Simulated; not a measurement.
**Run report: K$_{2}$S, single-point calculation**

System: K$_{2}$S (6 atoms in the cell).
Method: DFT, PBE, plane waves, PAW, no spin polarisation.

The structure derives from an entry of the Crystallography Open Database.

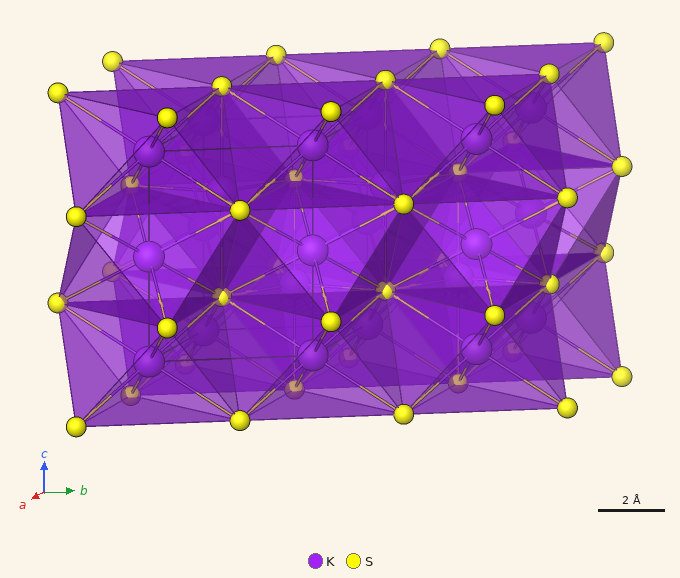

Figure 1. The structure (polyhedral view of the cell of the calculation, repeated 1 × 2 × 1, seen slightly off an axis; polyhedra are completed across the faces of the cell). An atom can appear more than once, as a periodic image.

The input
```yaml
crystal:
  lattice:
    - [2.538625026463, -4.399514073119, 0.0]
    - [2.538625026463, 4.399514073119, 0.0]
    - [0.0, 0.0, 6.530468366818]
  atoms:
    - { symbol: K, position: [0.3332933327932, 0.6667066672068, 0.25] }
    - { symbol: K, position: [0.6667066672068, 0.3332933327932, 0.75] }
    - { symbol: K, position: [2.719281365183e-19, -2.719281365183e-19, -3.687034787118e-36] }
    - { symbol: K, position: [2.719281365183e-19, -2.719281365183e-19, 0.5] }
    - { symbol: S, position: [0.6665667688074, 0.3334332311926, 0.25] }
    - { symbol: S, position: [0.3334332311926, 0.6665667688074, 0.75] }
basis:
  ecutwfc: 420
  ecutrho_ratio: 4
kpoints:
  mp_grid: { grid: [6, 6, 4] }
hamiltonian:
  xc: pbe
scf:
  occupations: { method: tetrahedron }
output:
  forces: true
  stress: true
```

Command:
```bash
dft run input.yaml --threads 4 --pin off --max-ram 8192MiB --backend cpu --events-out ev --progress --plain --runs-dir out
```

What the program printed
```
Warning: output.forces, output.stress, relax.cell or npt_langevin: where a Kohn–Sham band that disperses or a degenerate level is filled in part under the method tetrahedron, the forces or the stress that this run publishes need not agree with its energy (scf.occupations.method in the input reference, under Limitations); prefer a smearing scheme for the forces or the stress
Engine: dft, aarch64-unknown-linux-gnu
Pseudopotentials: kind: paw
Pseudopotential: K, paw, valence charge 9, recommended cutoff 420 eV (normal), K.paw
Pseudopotential: S, paw, valence charge 6, recommended cutoff 420 eV (normal), S.paw
Functional definition: PBE
  parameter kappa = 0.804
  parameter beta = 0.06672455060314922
  exchange = pbe_x(kappa = kappa, mu = beta*pi^2/3)
  correlation = pbe_c(beta = beta)
Crystal: 6 atoms, lattice volume = 145.874 Å³
Basis set: ecut = 420 eV, 2875 PW (Γ), exchange–correlation on 72×72×90 points (8 copies of the dense FFT grid, shifted against one another)
Bands: 30, of which v1, the nominal top of the filled ones, is band 24 counted from 1 (23 counted from 0)
Symmetry: 8 space group operations
Space group: Cmcm (ITA 63), of the structure as read, at distance tolerance 5.3e-5 Å
k-points: 39 of 144
Non-local potential: K, projectors of the file, l = 0: 3, l = 1: 2, l = 2: 2
Non-local potential: S, projectors of the file, l = 0: 2, l = 1: 2, l = 2: 2
PAW form: soft (Blöchl's): semilocal exchange-correlation on the pseudo side does not see the compensation charge
PAW one-centre angular grid: K, 110 points (default); XC on 64 Gauss nodes
PAW one-centre angular grid: S, 110 points (default); XC on 64 Gauss nodes
Initial density: superposition of atomic densities (neutral atoms: chi_scale 0, normalization atom), corrected by the library's trained network
Initial wavefunctions: pseudopotential atomic-orbital guess
Functional: x = pbe(κ = 0.804, μ = 0.2195149727645171), c = pbe(β = 0.06672455060314922)
SCF iter   1: F=—  HF=-7960.747835 eV  |F-HF|=—  |Δ(HF+E_count)|=         —  Δρ=6.95e-4  dr2=1.01e-3  ethr=1.77e-3  ⟨swp⟩=8.8  Hψ=5765  notcnv=0
preconditioner: auto → Resta (q_TF=auto, 2.267 Å⁻¹)  ε∞=2.9  [insulator: Δε(μ)=2.782 eV  Ē_g=14.288 eV  n_scr=22 (ndim 8)  ℏωp=19.4 eV  f_vac=0.000  ε∞_Penn≈2.9]
SCF iter   2: F=—  HF=-7960.746009 eV  |F-HF|=—  |Δ(HF+E_count)|=   1.83e-3  Δρ=3.98e-4  dr2=4.64e-4  ethr=2.10e-6  ⟨swp⟩=3.3  Hψ=2700  notcnv=0  defer=65
SCF iter   3: F=—  HF=-7960.745959 eV  |F-HF|=—  |Δ(HF+E_count)|=   5.04e-5  Δρ=2.18e-4  dr2=1.02e-4  ethr=9.66e-7  ⟨swp⟩=3.1  Hψ=1972  notcnv=0  defer=65
SCF iter   4: F=—  HF=-7960.745930 eV  |F-HF|=—  |Δ(HF+E_count)|=   2.86e-5  Δρ=5.86e-5  dr2=5.10e-6  ethr=2.12e-7  ⟨swp⟩=2.1  Hψ=1584  notcnv=0  defer=65
SCF iter   5: F=—  HF=-7960.745865 eV  |F-HF|=—  |Δ(HF+E_count)|=   6.56e-5  Δρ=1.01e-5  dr2=2.45e-7  ethr=1.06e-8  ⟨swp⟩=3.1  Hψ=1722  notcnv=0  defer=65
SCF iter   6: F=-7960.745865 eV  HF=-7960.745865 eV  |F-HF|=2.61e-9  |Δ(HF+E_count)|=   2.99e-8  Δρ=2.31e-6  dr2=7.02e-9  ethr=2.08e-10  ⟨swp⟩=6.4  Hψ=4552  notcnv=0
SCF 1 converged in 6 iterations: F = -7960.745865 eV  dr2 = 7.02e-9
  greatest PAW one-centre occupation: 0.988 electrons in one spin orbital (limit 2), on the K atom at site 1 (counted from 0), in its partial waves of l = 0
```

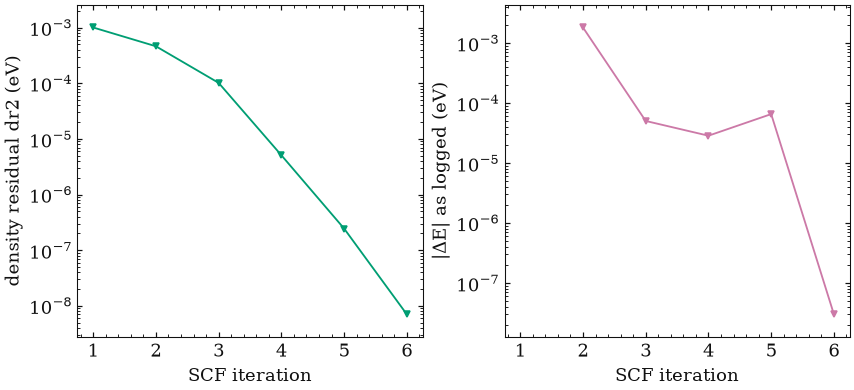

Figure 2. Convergence of the self-consistent field: density residual dr2 and size of the energy change against the SCF iteration. The residual falls at every step.

```
SCF converged after 6 iterations
Stability not checked: this state was not tested for a lower state beside it, because cold or Methfessel-Paxton smearing, or corrected tetrahedra, fill the levels in a way that the test cannot read (fill_not_monotonic; see scf.lower_state_search)
Free energy (F): -7960.745865 eV
Harris-Foulkes:  -7960.745865 eV  (|F-HF|=2.61e-9)
Internal energy: -7960.745865 eV  (E = F + TS)
E sigma→0 (E₀):  -7960.745865 eV
Fermi energy:    5.799206 eV
--- Per-component energies (eV) ---
  E_band       = -332.946221
  E_kinetic    = 1240.006458
  E_local      = -2168.671818  (includes V_loc(G=0)·N_el)
  E_nonlocal   = 108.213514
  E_hartree    = 727.933938
  E_xc         = -740.700577
  E_vxc        = -842.262438  (∫ρ·V_xc dr)
  E_paw        = -4328.516870  (= ΣΔE_a)
  E_vpaw       = -126.098524  (= ΣTr[D̂ρ^β])
  E_aug_tail   = -0.000010  (compensation charges beyond the density's cutoff)
  E_ewald      = -2799.010500
  E_smearing   = -0.000000  (= −TS)
  E_closure    = -0.000000  (closes the sum)
  Σ components = -7960.745865   (vs F -7960.745865, Δ=0.00e0)
--- Forces (eV/Å), atoms counted from 1 ---
  atom   1  K      0.00000000    -0.00035209     0.00000000
  atom   2  K      0.00000000     0.00035209     0.00000000
  atom   3  K      0.00000000     0.00000000     0.00000000
  atom   4  K      0.00000000     0.00000000     0.00000000
  atom   5  S      0.00000000    -0.00037772     0.00000000
  atom   6  S      0.00000000     0.00037772     0.00000000
  max |Σ_I F_I| component: 3.16e-30 eV/Å
--- Stress (GPa, compression-positive) ---
        5.501932       0.000000       0.000000
        0.000000       5.489579       0.000000
        0.000000       0.000000       5.498023
  P = ⅓ Tr σ = 5.4965 GPa (54.965 kbar)
--- Band table (eV; the first three rows and the last of 39) ---
  k-point 0: bands = ["-24.5976", "-24.4804", "-23.4460", "-23.4456", "-8.6475", "-8.1425", "-8.1423", "-7.9361", "-7.9358", "-7.7806", "-7.1090", "-7.1088", "-7.0781", "-6.9642", "-6.9642", "-6.8990", "-4.6568", "-4.3441", "4.4431", "4.5457", "4.5460", "5.1249", "5.1250", "5.7992", "8.5989", "10.0251", "10.0789", "10.0806", "10.6838", "10.6869"]
  k-point 1: bands = ["-24.5808", "-24.4980", "-23.4458", "-23.4455", "-8.5277", "-8.1150", "-8.1148", "-7.9698", "-7.9695", "-7.9138", "-7.0848", "-7.0846", "-7.0744", "-6.9831", "-6.9830", "-6.9542", "-4.5606", "-4.3428", "4.4478", "4.6124", "4.6127", "5.0158", "5.0158", "5.3047", "9.0878", "10.4097", "10.4111", "10.7792", "10.8214", "10.8242"]
  k-point 2: bands = ["-24.5399", "-24.5399", "-23.4454", "-23.4454", "-8.2280", "-8.2280", "-8.0454", "-8.0454", "-8.0451", "-8.0451", "-7.0383", "-7.0383", "-7.0313", "-7.0313", "-7.0312", "-7.0312", "-4.4039", "-4.4039", "4.6736", "4.6736", "4.7939", "4.7939", "4.7941", "4.7941", "10.1265", "10.1265", "10.9391", "10.9391", "10.9405", "10.9405"]
  k-point 38: bands = ["-24.5335", "-24.5335", "-23.4499", "-23.4499", "-8.2836", "-8.2836", "-8.1334", "-8.1334", "-8.0912", "-8.0912", "-7.1550", "-7.1550", "-6.9994", "-6.9994", "-6.9287", "-6.9287", "-4.1319", "-4.1319", "4.1872", "4.1872", "5.0716", "5.0716", "5.1311", "5.1311", "10.4166", "10.4166", "11.3575", "11.3575", "11.5244", "11.5244"]
```

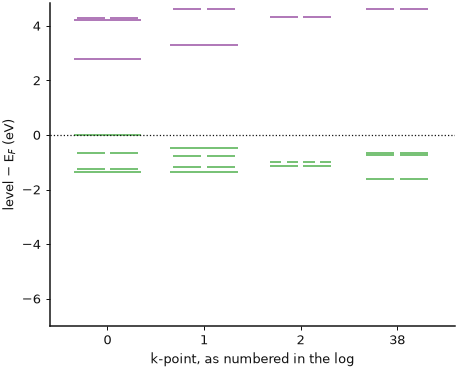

Figure 3. Kohn–Sham levels near the Fermi level (dotted) at the few k-points that the log prints; levels within 0.02 eV of each other stand side by side. Among these points the highest filled and lowest empty levels are 2.80 eV apart, which is the gap on the mesh.

Key numbers

```csv
quantity,value
outcome,converged
space group (tolerance 0.01 Å),P6₃/mmc (194)
electrons treated,48
free energy,−7960.7459 eV
Fermi energy,5.799 eV
gap on the k-point mesh,2.80 eV
pressure,5.50 GPa
largest force (length of the vector),under 0.001 eV/Å
hardware,"4 threads of Arm Neoverse V1, 24 GiB of memory available, shared host"
wall time,2.3 s (CPU time 8.8 s)
peak memory,0.48 GiB
```

Settings chosen away from the usual ones: scf.occupations.width = null, scf.occupations.method = "tetrahedron". The cell is under a pressure of 5.5 GPa at this level, so it is not at its equilibrium volume.
